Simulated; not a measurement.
## Energy of SrTiO3 along a strain of the cell

System: SrTiO3 (Pm-3m, 5 atoms in the cell).
Method: DFT, r2SCAN, PAW with the program's default frozen-core files, scalar-relativistic; levels at fixed fractional wave vectors of a strained or displaced cell, no spin polarisation.

The 5 runs differ only in the geometry, by a strain of the cell at fixed fractional positions. Against run 3, the strain is εxx = η, εyy = η and εzz = −0.61 η. The structure derives from an entry of the Crystallography Open Database.

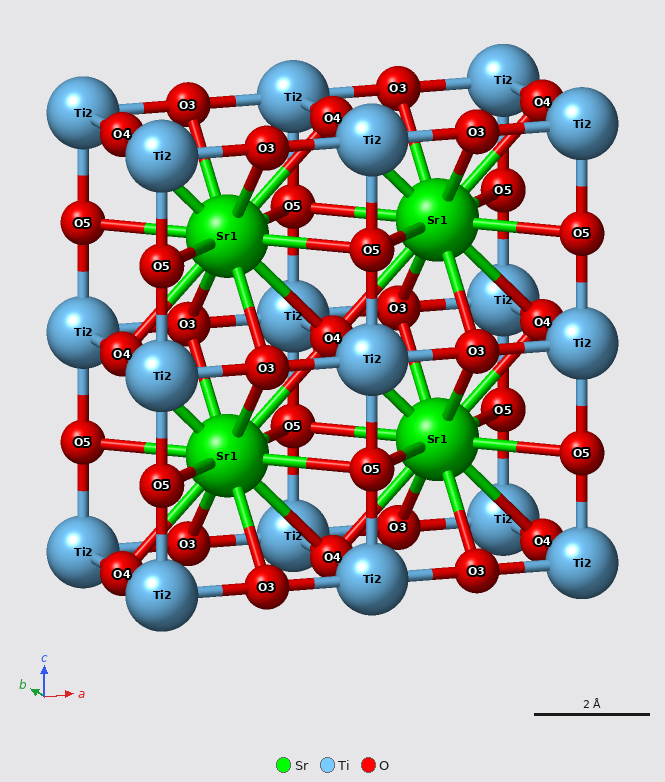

Figure 1. The structure of run 3 (ball-and-stick view of the cell of the calculation, repeated 2 × 1 × 2, seen slightly off an axis; atoms are numbered from 1 in the order of the input).

### Input of run 3
```yaml
crystal:
  lattice:
    - [3.90684626444, 0.0, 0.0]
    - [0.0, 3.90684626444, 0.0]
    - [0.0, 0.0, 3.90684626444]
  atoms:
    - { symbol: Sr, position: [0.5, 0.5, 0.5] }
    - { symbol: Ti, position: [0.0, 0.0, 0.0] }
    - { symbol: O, position: [0.5, 0.0, 0.0] }
    - { symbol: O, position: [0.0, 0.5, 0.0] }
    - { symbol: O, position: [0.0, 0.0, 0.5] }
kpoints:
  mp_grid: { grid: [6, 6, 6] }
scf:
  occupations: { method: fixed }
  convergence: { dr2_threshold: 1.0e-10 }
hamiltonian:
  xc: r2scan
  pseudopotentials: { kind: paw }
output:
  forces: true
  stress: true
  eigenstates:
    kpoints:
      - [0.0, 0.0, 0.0]
      - [0.5, 0.5, 0.5]
      - [-0.5, -0.5, 0.0]
      - [-0.5, 0.0, -0.5]
      - [0.0, -0.5, -0.5]
      - [0.0, -0.5, 0.0]
      - [0.0, 0.0, -0.5]
      - [-0.5, 0.0, 0.0]
  eigenvalues: true
```

Command:
```bash
dft run input.yaml --threads 1 --pin off --max-ram 3072MiB --backend cpu --events-out ev --progress --plain --runs-dir out
```

Lattice vectors (Å) and fractional positions of run 3:
```
   3.906846    0.000000    0.000000
   0.000000    3.906846    0.000000
   0.000000    0.000000    3.906846
Sr  0.500000  0.500000  0.500000
Ti  0.000000  0.000000  0.000000
O   0.500000  0.000000  0.000000
O   0.000000  0.500000  0.000000
O   0.000000  0.000000  0.500000
```

Run 2 differs from it as follows:
```diff
-    - [3.90684626444, 0.0, 0.0]
-    - [0.0, 3.90684626444, 0.0]
-    - [0.0, 0.0, 3.90684626444]
+    - [3.88731203311, 0.0, 0.0]
+    - [0.0, 3.88731203311, 0.0]
+    - [0.0, 0.0, 3.9189291128]
```

### Results, with one run withheld

| run | strain parameter η (%) | free energy per atom, from the lowest run given (meV) | pressure (GPa) | gap on the mesh (eV) |
| --- | --- | --- | --- | --- |
| 1 | −1.0019 | 3.06 | 2.81 | 2.26 |
| 2 | −0.5005 | ? | ? | ? |
| 3 | 0.0000 | 0.00 | 0.02 | 2.26 |
| 4 | 0.4981 | 0.72 | −1.27 | 2.23 |
| 5 | 0.9963 | 2.83 | −2.46 | 2.20 |

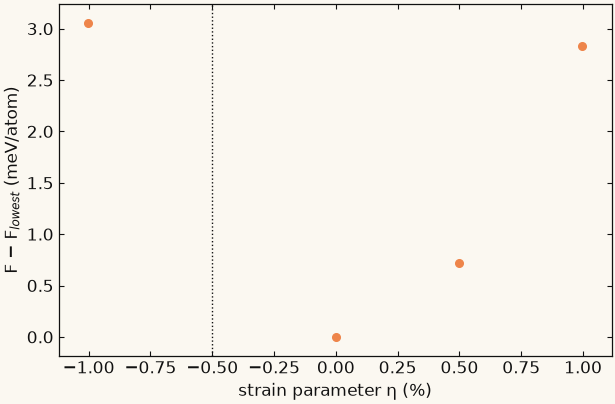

Figure 2. Free energy per atom of the runs given; the dotted line marks run 2.

What should run 2 give?

A quadratic polynomial in the coordinate, fitted to the 4 runs given, misses them by at most 0.02 meV per atom. With x = η − 0.1231, it reads F = 0.049242 + 0.62972 x + 2.9365 x² (meV per atom). At run 2 it gives 0.80 meV per atom, and the run itself gives 0.76. The fit has its minimum at η = 0.0159 %. The gap on the mesh lies between 2.20 eV (run 5) and 2.26 eV (run 3); run 2 has 2.26 eV. These are gaps of this functional on this mesh, which can miss the band edges; they aren't the measured gap.

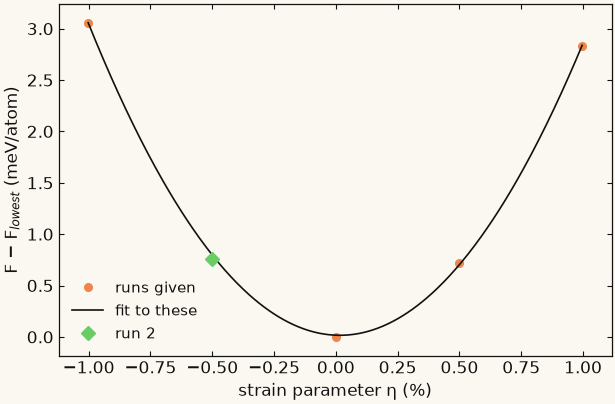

Figure 3. The fit and the withheld run.

### Output, shortened to warnings, some set-up lines, iterations and results (run 2)
```
Basis set: ecut = 500 eV, 1511 PW (Γ), exchange–correlation on 120×120×120 points (64 copies of the dense FFT grid, shifted against one another)
Symmetry: 16 space group operations
k-points: 40 of 216
Initial density: superposition of atomic densities (neutral atoms: chi_scale 0, normalization atom), corrected by the library's trained network
[...]
SCF iter   1: F=—  HF=-7774.611408 eV  |F-HF|=—  |Δ(HF+E_count)|=         —  Δρ=2.01e-2  dr2=2.88e-1  dr2_τ=2.55e-1  ethr=1.77e-3  ⟨swp⟩=4.6  Hψ=4291  notcnv=0  defer=82
SCF iter   2: F=—  HF=-7774.721093 eV  |F-HF|=—  |Δ(HF+E_count)|=   1.10e-1  Δρ=8.83e-3  dr2=2.01e-2  dr2_τ=1.32e-2  ethr=7.21e-4  ⟨swp⟩=3.0  Hψ=2282  notcnv=0  defer=60
SCF iter   3: F=—  HF=-7774.719347 eV  |F-HF|=—  |Δ(HF+E_count)|=   1.75e-3  Δρ=3.48e-3  dr2=3.76e-3  dr2_τ=3.77e-4  ethr=5.02e-5  ⟨swp⟩=2.0  Hψ=1534  notcnv=0  defer=97
SCF iter   4: F=—  HF=-7774.719251 eV  |F-HF|=—  |Δ(HF+E_count)|=   9.56e-5  Δρ=1.17e-3  dr2=4.53e-4  dr2_τ=8.85e-5  ethr=9.40e-6  ⟨swp⟩=2.0  Hψ=1422  notcnv=0  defer=112
SCF iter   5: F=—  HF=-7774.719201 eV  |F-HF|=—  |Δ(HF+E_count)|=   5.05e-5  Δρ=2.32e-4  dr2=2.21e-5  dr2_τ=2.03e-6  ethr=1.13e-6  ⟨swp⟩=2.0  Hψ=1397  notcnv=0  defer=106
SCF iter   6: F=—  HF=-7774.719207 eV  |F-HF|=—  |Δ(HF+E_count)|=   6.11e-6  Δρ=6.51e-5  dr2=2.81e-6  dr2_τ=2.12e-7  ethr=5.52e-8  ⟨swp⟩=2.4  Hψ=1637  notcnv=0  defer=46
SCF iter   7: F=—  HF=-7774.719203 eV  |F-HF|=—  |Δ(HF+E_count)|=   3.72e-6  Δρ=1.86e-5  dr2=1.69e-7  dr2_τ=2.44e-8  ethr=7.03e-9  ⟨swp⟩=2.0  Hψ=1367  notcnv=0  defer=43
SCF iter   8: F=—  HF=-7774.719203 eV  |F-HF|=—  |Δ(HF+E_count)|=   5.91e-9  Δρ=1.04e-5  dr2=7.19e-8  dr2_τ=3.54e-9  ethr=4.23e-10  ⟨swp⟩=2.0  Hψ=1494  notcnv=0  defer=43
SCF iter   9: F=—  HF=-7774.719203 eV  |F-HF|=—  |Δ(HF+E_count)|=   8.08e-9  Δρ=6.98e-7  dr2=2.34e-10  dr2_τ=5.77e-11  ethr=1.80e-10  ⟨swp⟩=2.1  Hψ=1270  notcnv=0  defer=43
SCF iter  10: F=-7774.719203 eV  HF=-7774.719203 eV  |F-HF|=5.46e-12  |Δ(HF+E_count)|=  1.42e-10  Δρ=1.70e-7  dr2=1.53e-11  dr2_τ=1.02e-12  ethr=1.00e-12  ⟨swp⟩=12.2  Hψ=5633 …
SCF 1 converged in 10 iterations: F = -7774.719203 eV  dr2 = 1.53e-11
NSCF: frozen V_eff on 8 k-points
SCF converged after 10 iterations
Free energy (F): -7774.719203 eV
Harris-Foulkes:  -7774.719203 eV  (|F-HF|=5.46e-12)
Internal energy: -7774.719203 eV  (E = F + TS)
E sigma→0 (E₀):  -7774.719203 eV
Fermi energy:    9.752337 eV
--- Per-component energies (eV) ---
  E_band       = -238.095974
  E_kinetic    = 1052.612223
  E_local      = -2374.980297  (includes V_loc(G=0)·N_el)
  E_nonlocal   = 344.477682
  E_hartree    = 831.546892
  E_xc         = -481.839327
  E_vxc        = -634.620142  (∫ρ·V_xc dr)
  E_paw        = -4249.460286  (= ΣΔE_a)
  E_vpaw       = -327.772522  (= ΣTr[D̂ρ^β])
  E_aug_tail   = 0.003303  (compensation charges beyond the density's cutoff)
  E_vtau       = 39.089946  (kinetic-family band-sum trace: ∫τ·v_τ [+ j·A + Jᵃ·Aᵃ] dr)
  E_ewald      = -2896.584076
  E_core_change = -0.495316  (= ΣΔE_core)
  E_smearing   = -0.000000  (= −TS)
  E_closure    = 0.000000  (closes the sum)
  Σ components = -7774.719203   (vs F -7774.719203, Δ=0.00e0)
--- Forces (eV/Å), atoms counted from 1 ---
  atom   1  Sr     0.00000000    -0.00000000     0.00000000
  atom   2  Ti    -0.00000000     0.00000000     0.00000000
  atom   3  O      0.00000000    -0.00000000     0.00000000
  atom   4  O      0.00000000     0.00000000     0.00000000
  atom   5  O     -0.00000000    -0.00000000     0.00000000
  max |Σ_I F_I| component: 1.62e-29 eV/Å
--- Stress (GPa, compression-positive) ---
        2.043389       0.000000       0.000000
        0.000000       2.043389       0.000000
        0.000000       0.000000       0.020459
  P = ⅓ Tr σ = 1.3691 GPa (13.691 kbar)
```

Time and hardware: 5 timed runs behind this (inputs of 5 atoms) took 5.6 to 11 s of wall time each (median 8.8 s), on one thread of Intel Xeon Platinum 8488C (Sapphire Rapids). The hosts were shared, and the program was a development build.
